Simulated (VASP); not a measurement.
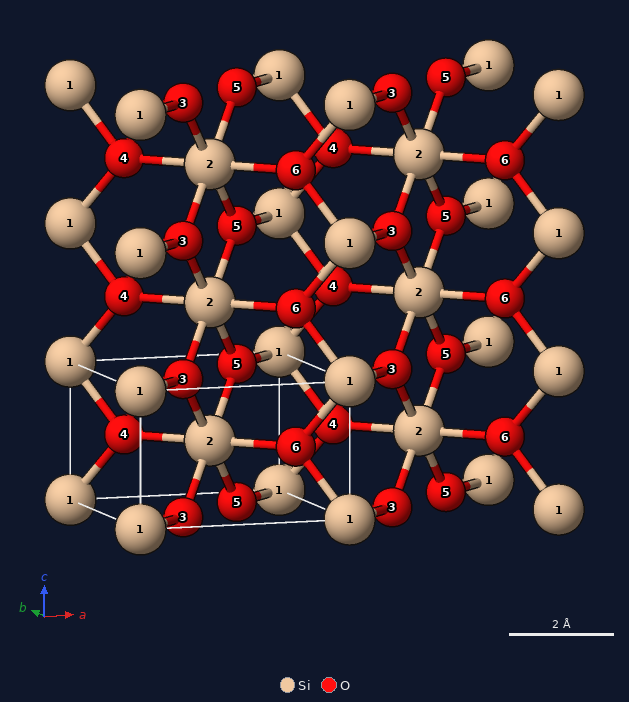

*The structure (ball-and-stick view of the cell of the calculation, repeated 2 × 1 × 3, seen slightly off an axis; atoms are numbered from 1 in the order of the input). An atom can appear more than once, as a periodic image.*

Near neighbours in the periodic cell (some may lie outside the picture): Si has 6 O at 1.78 to 1.85 Å; O has 3 Si at 1.78 to 1.85 Å.

**SiO2: Born-charge calculation (part 1 of 3)**

System: SiO2 (6 atoms in the cell).
Method: Kohn-Sham DFT of a periodic cell, RPBE, VASP PAW PBE potentials, recommended, no spin polarisation (VASP 6.6.1).

The structure derives from an entry of the Crystallography Open Database.

**INCAR**
```
PREC     = Accurate       # precision mode
ENCUT    = 600            # plane-wave cutoff, eV
EDIFF    = 1E-8           # SCF threshold, eV
ISMEAR   = 0              # smearing method
SIGMA    = 0.02           # smearing width, eV
LREAL    = F              # projectors in reciprocal space
LASPH    = T              # aspherical terms in the spheres
NELM     = 60             # most SCF steps
ALGO     = Normal         # electronic algorithm
ISIF     = 2              # what is computed and relaxed
LWAVE    = F              # write WAVECAR
LCHARG   = F              # write CHGCAR
GGA      = RP             # functional
LEPSILON = T              # dielectric tensor by DFPT
IBRION   = 8              # ionic algorithm
NSW      = 1              # ionic steps
```

**KPOINTS**
```
regular mesh
0
Gamma
  6 6 8
```

**POSCAR**
```
SiO2
1.0
    4.2650200000      0.0000000000      0.0000000000
    0.0000000000      4.2650200000      0.0000000000
    0.0000000000      0.0000000000      2.6994800000
Si O
2 4
Direct
    0.0000000000      0.0000000000      0.0000000000
    0.5000000000      0.5000000000      0.5000000000
    0.3075000000      0.3075000000      0.0000000000
    0.1925000000      0.8075000000      0.5000000000
    0.6925000000      0.6925000000      0.0000000000
    0.8075000000      0.1925000000      0.5000000000
```

Launch command:
```bash
cat potpaw_PBE.64/Si/POTCAR potpaw_PBE.64/O/POTCAR > POTCAR
mpirun -np 1 vasp_std > vasp.out
```

**OSZICAR**
```
N       E                     dE             d eps       ncg     rms          rms(c)
DAV:   1     0.188492590247E+03    0.18849E+03   -0.19884E+04  2024   0.173E+03
DAV:   2    -0.399931194410E+02   -0.22849E+03   -0.21817E+03  2716   0.343E+02
DAV:   3    -0.482449310727E+02   -0.82518E+01   -0.82255E+01  2400   0.698E+01
DAV:   4    -0.483133711370E+02   -0.68440E-01   -0.68361E-01  2392   0.717E+00
DAV:   5    -0.483141294905E+02   -0.75835E-03   -0.75824E-03  2300   0.738E-01    0.174E+01
DAV:   6    -0.438001567360E+02    0.45140E+01   -0.18103E+01  2248   0.301E+01    0.809E+00
DAV:   7    -0.438516082603E+02   -0.51452E-01   -0.51119E-01  2368   0.513E+00    0.302E+00
DAV:   8    -0.438825547520E+02   -0.30946E-01   -0.25463E-02  2260   0.158E+00    0.114E+00
DAV:   9    -0.438960612169E+02   -0.13506E-01   -0.15857E-02  2316   0.127E+00    0.329E-01
DAV:  10    -0.438966443191E+02   -0.58310E-03   -0.17638E-03  2356   0.357E-01    0.669E-02
[... 139 further cycles ...]
RMM:   4    -0.357012150125E+00   -0.26090E-02   -0.90192E-04  5032   0.206E-01    0.257E-02
RMM:   5    -0.356966335558E+00    0.45815E-04   -0.39290E-05  5872   0.450E-02    0.284E-03
RMM:   6    -0.357016712864E+00   -0.50377E-04   -0.15105E-06  6181   0.690E-03    0.104E-03
RMM:   7    -0.357009447950E+00    0.72649E-05    0.32130E-07  6084   0.181E-03    0.209E-04
RMM:   8    -0.357012821097E+00   -0.33731E-05    0.53012E-07  5797   0.449E-04    0.100E-04
RMM:   9    -0.357013309794E+00   -0.48870E-06    0.65008E-07  6182   0.252E-04    0.138E-05
RMM:  10    -0.357013348620E+00   -0.38825E-07    0.77093E-07  6293   0.132E-04    0.487E-06
RMM:  11    -0.357013338307E+00    0.10313E-07    0.64291E-07  6256   0.120E-04    0.991E-07
RMM:  12    -0.357013345568E+00   -0.72613E-08    0.79272E-07  5118   0.112E-04    0.371E-07
RMM:  13    -0.357013345445E+00    0.12249E-09    0.82614E-07  4605   0.111E-04    0.828E-08
 Linear response finished
```

**Parts of OUTCAR**
```
PREC = Accurate
   ENCUT = 600
   EDIFF = 1E-8
   ISMEAR = 0
   LREAL = F
   LASPH = T
   NELM = 60
   ISIF = 2
   GGA = RP
   LEPSILON = T
   IBRION = 8
   NSW = 1

 ion  position               nearest neighbor table
   1  0.000  0.000  0.000-   4 1.78   6 1.78   4 1.78   6 1.78   5 1.85   3 1.85
   2  0.500  0.500  0.500-   3 1.78   5 1.78   3 1.78   5 1.78   4 1.85   6 1.85
   3  0.307  0.307  0.000-   2 1.78   2 1.78   1 1.85
   4  0.193  0.807  0.500-   1 1.78   1 1.78   2 1.85
   5  0.693  0.693  0.000-   2 1.78   2 1.78   1 1.85
   6  0.807  0.193  0.500-   1 1.78   1 1.78   2 1.85

  LATTYP: Found a simple tetragonal cell.
 ALAT       =     4.2650200000
 C/A-ratio  =     0.6329348983

  Lattice vectors:

 A1 = (   4.2650200000,   0.0000000000,   0.0000000000)
 A2 = (   0.0000000000,   4.2650200000,   0.0000000000)
 A3 = (   0.0000000000,   0.0000000000,   2.6994800000)

Analysis of symmetry for initial positions (statically):
=====================================================================
 Subroutine PRICEL returns:
 Original cell was already a primitive cell.

 Routine SETGRP: Setting up the symmetry group for a
 simple tetragonal supercell.

 Subroutine GETGRP returns: Found 16 space group operations
 (whereof  8 operations were pure point group operations)
 out of a pool of 16 trial point group operations.

The static configuration has the point symmetry D_2h.
 The point group associated with its full space group is D_4h.

Analysis of symmetry for dynamics (positions and initial velocities):
=====================================================================
 Subroutine PRICEL returns:
 Original cell was already a primitive cell.

 Routine SETGRP: Setting up the symmetry group for a
 simple tetragonal supercell.

 Subroutine GETGRP returns: Found 16 space group operations
 (whereof  8 operations were pure point group operations)
 out of a pool of 16 trial point group operations.

The dynamic configuration has the point symmetry D_2h.
 The point group associated with its full space group is D_4h.

 Subroutine INISYM returns: Found 16 space group operations
 (whereof  8 operations are pure point group operations),
 and found     1 'primitive' translations

----------------------------------------------------------------------------------------

                                     Primitive cell

  volume of cell :      49.1046

  direct lattice vectors                    reciprocal lattice vectors
     4.265020000  0.000000000  0.000000000     0.234465489  0.000000000  0.000000000
     0.000000000  4.265020000  0.000000000     0.000000000  0.234465489  0.000000000
     0.000000000  0.000000000  2.699480000     0.000000000  0.000000000  0.370441715

  length of vectors
     4.265020000  4.265020000  2.699480000     0.234465489  0.234465489  0.370441715

  position of ions in fractional coordinates (direct lattice)
     0.000000000  0.000000000  0.000000000
     0.500000000  0.500000000  0.500000000
     0.307500000  0.307500000  0.000000000
     0.192500000  0.807500000  0.500000000
     0.692500000  0.692500000  0.000000000
     0.807500000  0.192500000  0.500000000

  ion indices of the primitive-cell ions
   primitive index   ion index
                 1           1
                 2           2
                 3           3
                 4           4
                 5           5
                 6           6

----------------------------------------------------------------------------------------

 KPOINTS: regular mesh

Automatic generation of k-mesh.
 Grid dimensions read from file:
 generate k-points for:    6    6    8

 Generating k-lattice:

  Cartesian coordinates                     Fractional coordinates (reciprocal lattice)
     0.039077582  0.000000000  0.000000000     0.166666667  0.000000000  0.000000000
     0.000000000  0.039077582  0.000000000     0.000000000  0.166666667  0.000000000
     0.000000000  0.000000000  0.046305214     0.000000000  0.000000000  0.125000000

  Length of vectors
     0.039077582  0.039077582  0.046305214

  Shift w.r.t. Gamma in fractional coordinates (k-lattice)
     0.000000000  0.000000000  0.000000000

 Subroutine IBZKPT returns following result:
 ===========================================

 Found     50 irreducible k-points:

 Following reciprocal coordinates:
            Coordinates               Weight
  0.000000  0.000000  0.000000      1.000000
  0.166667  0.000000  0.000000      4.000000
  0.333333  0.000000  0.000000      4.000000
  0.500000  0.000000  0.000000      2.000000
  0.166667  0.166667  0.000000      4.000000
  0.333333  0.166667  0.000000      8.000000
  0.500000  0.166667  0.000000      4.000000
  0.333333  0.333333  0.000000      4.000000
  0.500000  0.333333  0.000000      4.000000
  0.500000  0.500000  0.000000      1.000000
  0.000000  0.000000  0.125000      2.000000
  0.166667  0.000000  0.125000      8.000000
  0.333333  0.000000  0.125000      8.000000
  0.500000  0.000000  0.125000      4.000000
  0.166667  0.166667  0.125000      8.000000
  0.333333  0.166667  0.125000     16.000000
  0.500000  0.166667  0.125000      8.000000
  0.333333  0.333333  0.125000      8.000000
  0.500000  0.333333  0.125000      8.000000
  0.500000  0.500000  0.125000      2.000000
  0.000000  0.000000  0.250000      2.000000
  0.166667  0.000000  0.250000      8.000000
  0.333333  0.000000  0.250000      8.000000
  0.500000  0.000000  0.250000      4.000000
 [... further k-points ...]
   k-points           NKPTS =     50   k-points in BZ     NKDIM =     50   number of bands    NBANDS=     20
   number of dos      NEDOS =    301   number of ions     NIONS =      6
   total plane-waves  NPLWV =  31104
   dimension x,y,z NGX =    36 NGY =   36 NGZ =   24
   dimension x,y,z NGXF=    72 NGYF=   72 NGZF=   48
   ions per type =               2   4
   NGX,Y,Z   is equivalent  to a cutoff of  14.03, 14.03, 14.78 a.u.
   NGXF,Y,Z  is equivalent  to a cutoff of  28.06, 28.06, 29.56 a.u.
 SYSTEM =  unknown system
   PREC   = accura    normal or accurate (medium, high low for compatibility)
   ISTART =      0    job   : 0-new  1-cont  2-samecut
   ICHARG =      2    charge: 1-file 2-atom 10-const
   ISPIN  =      1    spin polarized calculation?
   LNONCOLLINEAR =      F non collinear calculations
   LSORBIT =      F    spin-orbit coupling
   LASPH  =      T    aspherical Exc in radial PAW
   ENCUT  =  600.0 eV  44.10 Ry    6.64 a.u.   8.52  8.52  5.39*2*pi/ulx,y,z
   NELM   =     60;   NELMIN=  2; NELMDL= -5     # of ELM steps
   EDIFF  = 0.1E-07   stopping-criterion for ELM
   LREAL  =      F    real-space projection
   EDIFFG = 0.1E-06   stopping-criterion for IOM
   NSW    =      1    number of steps for IOM
   IBRION =      8    ionic relax: 0-MD 1-quasi-New 2-CG
   NFREE  =      0    steps in history (QN), initial steepest desc. (CG)
   ISIF   =      2    stress and relaxation
   ISYM   =      2    0-nonsym 1-usesym 2-fastsym
   POTIM  = 0.5000    time-step for ionic-motion
   TEBEG  =    0.0;   TEEND  =   0.0 temperature during run
   PSTRESS=    0.0 pullay stress
   NELECT =      32.0000    total number of electrons
   NUPDOWN=      -1.0000    fix difference up-down
   EMIN   =  10.00;   EMAX   =-10.00  energy-range for DOS
   EFERMI =   0.00;   METHOD = LEGACY
   ISMEAR =     0;   SIGMA  =   0.02  broadening in eV -4-tet -1-fermi 0-gaus
   EFERMI_NEDOS =   21; number of points for ismear=-14 and -15
   IALGO  =     38    algorithm
   IMIX   =      4    mixing-type and parameters
     AMIX     =   0.40;   BMIX     =  1.00
     AMIX_MAG =   1.60;   BMIX_MAG =  1.00
  volume/ion in A,a.u.               =       8.18        55.23
  Fermi-wavevector in a.u.,A,eV,Ry     =   1.419332  2.682149 27.408991  2.014504
  Thomas-Fermi vector in A             =   2.540364
   LORBIT       =      0    0 simple, 1 ext, 2 COOP (PROOUT), +10 PAW based schemes
   GGA     = RP    functional components
   LHFCALC =     F    Hartree Fock is set to
   AEXX    =    0.0000 exact exchange contribution
   IVDW    =     0    specifies the selected vdW correction
   LEPSILON=     T    determine dielectric tensor
   LRPA    =     F    only Hartree local field effects (RPA)
 non-spin polarized calculation
 Gauss-broadening in eV      SIGMA  =   0.02
  energy-cutoff  :      600.00
  volume of cell :       49.10
 maximum number of plane-waves:      1680
 NGX is ok and might be reduce to    36
   NGX = 17   NGY = 17   NGZ = 11

--------------------------------------- Ionic step        1  -------------------------------------------

 number of electron      32.0000004 magnetization

 E-fermi :   7.7196     XC(G=0): -11.7986     alpha+bet :-15.8687

 val. band max:        7.6072923911   @ k =   0.0000   0.0000   0.0000
 cond. band min:      12.4592751545   @ k =   0.0000   0.0000   0.0000
 fundamental gap:      4.8519827634
 Fermi energy:         7.7196101458

 k-point     1 :       0.0000    0.0000    0.0000
  band No.  band energies     occupation
      1     -14.4762      2.00000
      2     -11.1357      2.00000
      3     -11.1357      2.00000
      4     -11.0177      2.00000
      5      -2.8417      2.00000
      6       1.5008      2.00000
      7       1.5008      2.00000
      8       1.8930      2.00000
      9       2.5244      2.00000
     10       2.7299      2.00000
     11       4.6500      2.00000
     12       4.6500      2.00000
     13       5.1311      2.00000
     14       6.7805      2.00000
     15       6.7805      2.00000
     16       7.6073      2.00000
     17      12.4593      0.00000
     18      14.2870      0.00000
     19      15.9177      0.00000
     20      15.9177      0.00000

 k-point     2 :       0.1667    0.0000    0.0000
  band No.  band energies     occupation
      1     -14.3423      2.00000
      2     -11.7679      2.00000
      3     -11.0715      2.00000
      4     -10.6577      2.00000
      5      -2.6472      2.00000
      6       0.7681      2.00000
      7       1.6040      2.00000
      8       2.3264      2.00000
      9       2.6267      2.00000
     10       3.3080      2.00000
     11       4.3921      2.00000
     12       4.7056      2.00000
     13       5.1950      2.00000
     14       6.1996      2.00000
     15       6.7309      2.00000
     16       7.4028      2.00000
     17      12.9262      0.00000
     18      14.4934      0.00000
     19      15.9789      0.00000
     20      15.9946      0.00000
```

Run time: the VASP run behind this (6 atoms in its input) took 10 min on one MPI rank of AMD EPYC 9R45 (Zen 5). The host was shared, so the time is rough.
